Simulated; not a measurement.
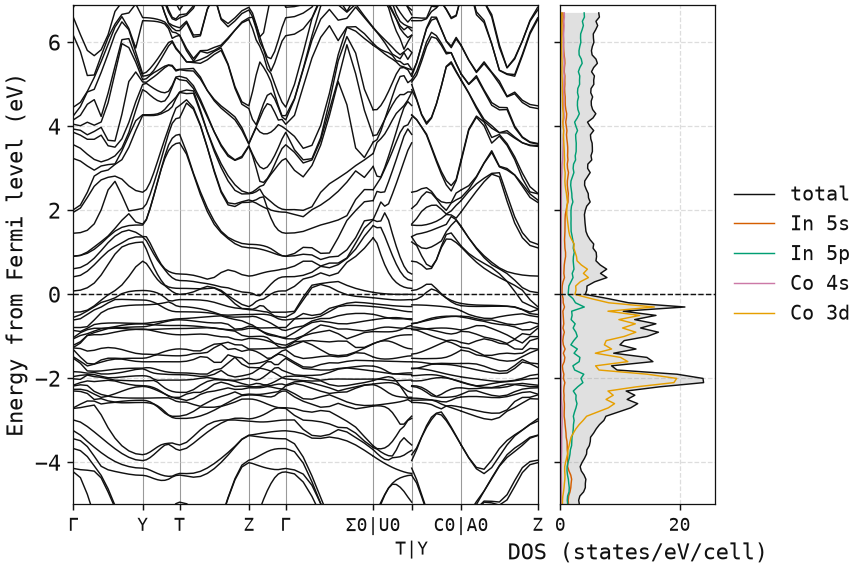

Band structure and density of states. Energies are counted from the Fermi level. The partial curves are projected on Löwdin-orthogonalised atomic shells.

Calculation on In₂Co, space group Fddd, 12 atoms in the cell.

Computed with an electronic-structure code: DFT r2SCAN, scalar-relativistic, plane waves, PAW, spin-polarised, 8×8×8 k mesh, 500 eV cutoff, Gaussian smearing of 0.1 eV.

**Metal, semiconductor or insulator?**

A metal: bands cross the Fermi level along this path.

**What is the density of states at the Fermi level?**

The density of states at the Fermi level isn't well fixed here: it changes fast, and within 0.3 eV it runs from 4.2 to 21 per eV and cell.

**Where is the centre of the Co 3d band?**

Over the range shown, the centre of the Co 3d weight lies 1.0 eV below the Fermi level, and about 80 % of the shell is filled.

**The run is spin-polarised and the atoms carry moments, yet one set of bands shows. Why?**

The order is antiferromagnetic: the moments cancel, and along this path the two spins have the same bands.

The run may have settled in a state above the lowest, so this need not be the ground state.

Time and hardware: the r2SCAN single point behind this (12 atoms in its input) took 11 min of wall time on 4 threads of AMD EPYC 9R45 (Zen 5), with a peak memory of 5.6 GiB. Launch command: `dft run input.yaml --threads 4 --pin off --max-ram 8192MiB --backend cpu --events-out ev --progress --plain --runs-dir out`. The host was shared, and the program was a development build.
